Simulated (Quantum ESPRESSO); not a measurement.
**Hp calculation, with input and output: Os (part 1 of 2)**

System: Os (P6₃/mmc, 2 atoms in the cell).
Method: Kohn-Sham DFT of a periodic cell, LDA, DFT+U, PseudoDojo 0.4.1 SR LDA standard, no spin polarisation (Quantum ESPRESSO 7.5).

The structure derives from an entry of the Crystallography Open Database.

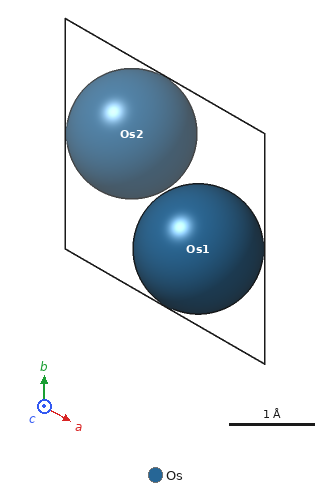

Figure 1. The input geometry (spheres-only view of the cell of the calculation, along the c axis; atoms are numbered from 1 in the order of the input).

**Input file**
```
&CONTROL
  calculation = 'scf'
  prefix = 'pwscf'
  outdir = './tmp'
  pseudo_dir = './pseudo'
  tprnfor = .true.
  tstress = .true.
  disk_io = 'low'
/
&SYSTEM
  ibrav = 0
  nat = 2
  ntyp = 1
  ecutwfc = 74
  nbnd = 27
  occupations = 'smearing'
  smearing = 'mv'
  degauss = 0.01999163
/
&ELECTRONS
  conv_thr = 4d-10
  electron_maxstep = 120
  mixing_beta = 0.3
/
ATOMIC_SPECIES
Os   190.2300 Os.upf
CELL_PARAMETERS angstrom
   2.7341000000    0.0000000000    0.0000000000
  -1.3670500000    2.3678000565    0.0000000000
   0.0000000000    0.0000000000    4.3197000000
ATOMIC_POSITIONS crystal
Os     0.6666666667    0.3333333333    0.7500000000
Os     0.3333333333    0.6666666667    0.2500000000
K_POINTS automatic
8 8 4 0 0 0
HUBBARD {ortho-atomic}
U Os-5d 8.0
```

**File scf2.in**
```
&CONTROL
  calculation = 'scf'
  prefix = 'pwscf'
  outdir = './tmp'
  pseudo_dir = './pseudo'
  tprnfor = .true.
  tstress = .true.
  disk_io = 'low'
/
&SYSTEM
  ibrav = 0
  nat = 2
  ntyp = 1
  ecutwfc = 74
  nbnd = 27
  occupations = 'smearing'
  smearing = 'mv'
  degauss = 0.01999163
/
&ELECTRONS
  conv_thr = 1d-13
  electron_maxstep = 120
  mixing_beta = 0.3
  startingpot = 'file'
  startingwfc = 'file'
/
ATOMIC_SPECIES
Os   190.2300 Os.upf
CELL_PARAMETERS angstrom
   2.7341000000    0.0000000000    0.0000000000
  -1.3670500000    2.3678000565    0.0000000000
   0.0000000000    0.0000000000    4.3197000000
ATOMIC_POSITIONS crystal
Os     0.6666666667    0.3333333333    0.7500000000
Os     0.3333333333    0.6666666667    0.2500000000
K_POINTS automatic
8 8 4 0 0 0
HUBBARD {ortho-atomic}
U Os-5d 8.0
```

**File hp.in**
```
&INPUTHP
  prefix = 'pwscf'
  outdir = './tmp'
  nq1 = 1
  nq2 = 1
  nq3 = 1
  conv_thr_chi = 1d-06
  niter_max = 80
  iverbosity = 1
  alpha_mix(1) = 0.15
/
```

Command:
```bash
OMP_NUM_THREADS=1 pw.x -in pw.in > pw.out
OMP_NUM_THREADS=1 pw.x -in scf2.in > scf2.out
OMP_NUM_THREADS=1 hp.x -in hp.in > hp.out
```

**The program's output**
```
This program is part of the open-source Quantum ESPRESSO suite
     for quantum simulation of materials; please cite
         "P. Giannozzi et al., J. Phys.:Condens. Matter 21 395502 (2009);
         "P. Giannozzi et al., J. Phys.:Condens. Matter 29 465901 (2017);
         "P. Giannozzi et al., J. Chem. Phys. 152 154105 (2020);
          URL
     in publications or presentations arising from this work. More details at

     Message from routine setup:
     using ibrav=0 with symmetry is DISCOURAGED, use correct ibrav instead

     G-vector sticks info
     --------------------
     sticks:   dense  smooth     PW     G-vecs:    dense   smooth      PW
     Sum         547     547    163                16275    16275    2707

     Using Slab Decomposition

     bravais-lattice index     =            0
     lattice parameter (alat)  =       5.1667  a.u.
     unit-cell volume          =     188.7164 (a.u.)^3
     number of atoms/cell      =            2
     number of atomic types    =            1
     number of electrons       =        32.00
     number of Kohn-Sham states=           27
     kinetic-energy cutoff     =      74.0000  Ry
     charge density cutoff     =     296.0000  Ry
     scf convergence threshold =      4.0E-10
     mixing beta               =       0.3000
     number of iterations used =            8  plain     mixing
     Exchange-correlation= SLA  PW   NOGX NOGC
                           (   1   4   0   0   0   0   0)
     Hubbard projectors: ortho-atomic
     Hubbard parameters of DFT+U (Dudarev formulation) in eV:
     U(Os-5d) =  8.0000

     Internal variables: lda_plus_u =T, lda_plus_u_kind = 0

     Internal variables: orbital_resolved =F, hub_pot_fix =F, apply_U = F

     celldm(1)=   5.166700  celldm(2)=   0.000000  celldm(3)=   0.000000
     celldm(4)=   0.000000  celldm(5)=   0.000000  celldm(6)=   0.000000

     crystal axes: (cart. coord. in units of alat)
               a(1) = (   1.000000   0.000000   0.000000 )
               a(2) = (  -0.500000   0.866025   0.000000 )
               a(3) = (   0.000000   0.000000   1.579935 )

     reciprocal axes: (cart. coord. in units 2 pi/alat)
               b(1) = (  1.000000  0.577350 -0.000000 )
               b(2) = (  0.000000  1.154701  0.000000 )
               b(3) = (  0.000000 -0.000000  0.632937 )

     PseudoPot. # 1 for Os read from file:
     Os.upf
     Pseudo is Norm-conserving + core correction, Zval = 16.0
     Generated using ONCVPSP code by D. R. Hamann
     Using radial grid of 1312 points,  8 beta functions with:
                l(1) =   0
                l(2) =   0
                l(3) =   1
                l(4) =   1
                l(5) =   2
                l(6) =   2
                l(7) =   3
                l(8) =   3

     atomic species   valence    mass     pseudopotential
     Os               16.00   190.23000     Os( 1.00)

     24 Sym. Ops., with inversion, found (12 have fractional translation)

   Cartesian axes

     site n.     atom                  positions (alat units)
         1        Os     tau(   1) = (   0.5000000   0.2886751   1.1849512  )
         2        Os     tau(   2) = (  -0.0000000   0.5773503   0.3949837  )

     number of k points=    30  Marzari-Vanderbilt smearing, width (Ry)=  0.0200
                       cart. coord. in units 2pi/alat
        k(    1) = (   0.0000000   0.0000000   0.0000000), wk =   0.0078125
        k(    2) = (   0.0000000   0.0000000   0.1582344), wk =   0.0156250
        k(    3) = (   0.0000000   0.0000000  -0.3164687), wk =   0.0078125
        k(    4) = (   0.0000000   0.1443376   0.0000000), wk =   0.0468750
        k(    5) = (   0.0000000   0.1443376   0.1582344), wk =   0.0937500
        k(    6) = (   0.0000000   0.1443376  -0.3164687), wk =   0.0468750
        k(    7) = (   0.0000000   0.2886751   0.0000000), wk =   0.0468750
        k(    8) = (   0.0000000   0.2886751   0.1582344), wk =   0.0937500
        k(    9) = (   0.0000000   0.2886751  -0.3164687), wk =   0.0468750
        k(   10) = (   0.0000000   0.4330127   0.0000000), wk =   0.0468750
        k(   11) = (   0.0000000   0.4330127   0.1582344), wk =   0.0937500
        k(   12) = (   0.0000000   0.4330127  -0.3164687), wk =   0.0468750
        k(   13) = (   0.0000000  -0.5773503   0.0000000), wk =   0.0234375
        k(   14) = (   0.0000000  -0.5773503   0.1582344), wk =   0.0468750
        k(   15) = (   0.0000000  -0.5773503  -0.3164687), wk =   0.0234375
        k(   16) = (   0.1250000   0.2165064   0.0000000), wk =   0.0468750
        k(   17) = (   0.1250000   0.2165064   0.1582344), wk =   0.0937500
        k(   18) = (   0.1250000   0.2165064  -0.3164687), wk =   0.0468750
        k(   19) = (   0.1250000   0.3608439   0.0000000), wk =   0.0937500
        k(   20) = (   0.1250000   0.3608439   0.1582344), wk =   0.1875000
        k(   21) = (   0.1250000   0.3608439  -0.3164687), wk =   0.0937500
        k(   22) = (   0.1250000   0.5051815   0.0000000), wk =   0.0937500
        k(   23) = (   0.1250000   0.5051815   0.1582344), wk =   0.1875000
        k(   24) = (   0.1250000   0.5051815  -0.3164687), wk =   0.0937500
        k(   25) = (   0.2500000   0.4330127   0.0000000), wk =   0.0468750
        k(   26) = (   0.2500000   0.4330127   0.1582344), wk =   0.0937500
        k(   27) = (   0.2500000   0.4330127  -0.3164687), wk =   0.0468750
        k(   28) = (   0.2500000   0.5773503   0.0000000), wk =   0.0468750
        k(   29) = (   0.2500000   0.5773503   0.1582344), wk =   0.0937500
        k(   30) = (   0.2500000   0.5773503  -0.3164687), wk =   0.0468750

     Dense  grid:    16275 G-vectors     FFT dimensions: (  30,  30,  48)

     Initial potential from superposition of free atoms

     starting charge      31.9997, renormalised to      32.0000

     STARTING HUBBARD OCCUPATIONS:

     =================== HUBBARD OCCUPATIONS ===================
     ------------------------ ATOM    1 ------------------------
     Tr[ns(  1)] =   6.00000
     eigenvalues:
       0.600  0.600  0.600  0.600  0.600
     eigenvectors (columns):
       1.000  0.000  0.000  0.000  0.000
       0.000  1.000  0.000  0.000  0.000
       0.000  0.000  1.000  0.000  0.000
       0.000  0.000  0.000  1.000  0.000
       0.000  0.000  0.000  0.000  1.000
     occupation matrix ns (before diag.):
       0.600  0.000  0.000  0.000  0.000
       0.000  0.600  0.000  0.000  0.000
       0.000  0.000  0.600  0.000  0.000
       0.000  0.000  0.000  0.600  0.000
       0.000  0.000  0.000  0.000  0.600
     ------------------------ ATOM    2 ------------------------
     Tr[ns(  2)] =   6.00000
     eigenvalues:
       0.600  0.600  0.600  0.600  0.600
     eigenvectors (columns):
       1.000  0.000  0.000  0.000  0.000
       0.000  1.000  0.000  0.000  0.000
       0.000  0.000  1.000  0.000  0.000
       0.000  0.000  0.000  1.000  0.000
       0.000  0.000  0.000  0.000  1.000
     occupation matrix ns (before diag.):
       0.600  0.000  0.000  0.000  0.000
       0.000  0.600  0.000  0.000  0.000
       0.000  0.000  0.600  0.000  0.000
       0.000  0.000  0.000  0.600  0.000
       0.000  0.000  0.000  0.000  0.600

     Number of occupied Hubbard levels =   12.0000

     Atomic wfc used for Hubbard projectors are orthogonalized

     Starting wfcs are   20 randomized atomic wfcs +    7 random wfcs

     Self-consistent Calculation

     iteration #  1     ecut=    74.00 Ry     beta= 0.30
     Davidson diagonalization with overlap
     ethr =  1.00E-02,  avg # of iterations =  4.0

     =================== HUBBARD OCCUPATIONS ===================
     ------------------------ ATOM    1 ------------------------
     Tr[ns(  1)] =   6.90891
     eigenvalues:
       0.680  0.689  0.689  0.699  0.699
     eigenvectors (columns):
      -1.000  0.000  0.000  0.000 -0.000
      -0.000 -0.292 -0.956  0.000  0.000
      -0.000 -0.956  0.292  0.000 -0.000
      -0.000 -0.000  0.000  0.511  0.859
      -0.000 -0.000  0.000 -0.859  0.511
     occupation matrix ns (before diag.):
       0.680 -0.000 -0.000 -0.000 -0.000
      -0.000  0.689 -0.000  0.000  0.000
      -0.000 -0.000  0.689 -0.000 -0.000
      -0.000  0.000 -0.000  0.699  0.000
      -0.000  0.000 -0.000  0.000  0.699
     ------------------------ ATOM    2 ------------------------
     Tr[ns(  2)] =   6.90891
     eigenvalues:
       0.680  0.689  0.689  0.699  0.699
     eigenvectors (columns):
      -1.000  0.000  0.000  0.000 -0.000
      -0.000 -0.292 -0.956  0.000  0.000
      -0.000 -0.956  0.292  0.000 -0.000
      -0.000 -0.000  0.000  0.511  0.859
      -0.000 -0.000  0.000 -0.859  0.511
     occupation matrix ns (before diag.):
       0.680 -0.000 -0.000 -0.000 -0.000
      -0.000  0.689 -0.000  0.000  0.000
      -0.000 -0.000  0.689 -0.000 -0.000
      -0.000  0.000 -0.000  0.699  0.000
      -0.000  0.000 -0.000  0.000  0.699

     Number of occupied Hubbard levels =   13.8178

     Threshold (ethr) on eigenvalues was too large:
     Diagonalizing with lowered threshold

     Davidson diagonalization with overlap
     ethr =  1.34E-04,  avg # of iterations =  2.2

     total energy              =    -403.85442729 Ry
     estimated scf accuracy    <       0.04391388 Ry

     iteration #  2     ecut=    74.00 Ry     beta= 0.30
     Davidson diagonalization with overlap
     ethr =  1.37E-04,  avg # of iterations =  1.2

     total energy              =    -403.86261907 Ry
     estimated scf accuracy    <       0.00521697 Ry

     iteration #  3     ecut=    74.00 Ry     beta= 0.30
     Davidson diagonalization with overlap
     ethr =  1.63E-05,  avg # of iterations =  2.0

     total energy              =    -403.86329475 Ry
     estimated scf accuracy    <       0.00098824 Ry

     iteration #  4     ecut=    74.00 Ry     beta= 0.30
     Davidson diagonalization with overlap
     ethr =  3.09E-06,  avg # of iterations =  2.0

     total energy              =    -403.86341374 Ry
     estimated scf accuracy    <       0.00016271 Ry

     iteration #  5     ecut=    74.00 Ry     beta= 0.30
     Davidson diagonalization with overlap
     ethr =  5.08E-07,  avg # of iterations =  1.1

     total energy              =    -403.86343167 Ry
     estimated scf accuracy    <       0.00002295 Ry

     iteration #  6     ecut=    74.00 Ry     beta= 0.30
     Davidson diagonalization with overlap
     ethr =  7.17E-08,  avg # of iterations =  2.0

     total energy              =    -403.86343968 Ry
     estimated scf accuracy    <       0.00000474 Ry

     iteration #  7     ecut=    74.00 Ry     beta= 0.30
     Davidson diagonalization with overlap
     ethr =  1.48E-08,  avg # of iterations =  2.0

     total energy              =    -403.86344027 Ry
     estimated scf accuracy    <       0.00000516 Ry

     iteration #  8     ecut=    74.00 Ry     beta= 0.30
     Davidson diagonalization with overlap
     ethr =  1.48E-08,  avg # of iterations =  2.0

     total energy              =    -403.86344211 Ry
     estimated scf accuracy    <       0.00000008 Ry

     iteration #  9     ecut=    74.00 Ry     beta= 0.30
     Davidson diagonalization with overlap
     ethr =  2.36E-10,  avg # of iterations =  2.0

     total energy              =    -403.86344215 Ry
     estimated scf accuracy    <       0.00000003 Ry

     iteration # 10     ecut=    74.00 Ry     beta= 0.30
     Davidson diagonalization with overlap
     ethr =  1.04E-10,  avg # of iterations =  1.0

     total energy              =    -403.86344216 Ry
     estimated scf accuracy    <       0.00000001 Ry

     iteration # 11     ecut=    74.00 Ry     beta= 0.30
     Davidson diagonalization with overlap
     ethr =  4.58E-11,  avg # of iterations =  1.5

     total energy              =    -403.86344216 Ry
     estimated scf accuracy    <          3.2E-09 Ry

     iteration # 12     ecut=    74.00 Ry     beta= 0.30
     Davidson diagonalization with overlap
     ethr =  9.86E-12,  avg # of iterations =  2.0

     End of self-consistent calculation
```

Run time: the Quantum ESPRESSO run behind this (2 atoms in its input) took 1.9 min (wall time) on one thread of Arm Neoverse V1. The host was shared with other jobs.
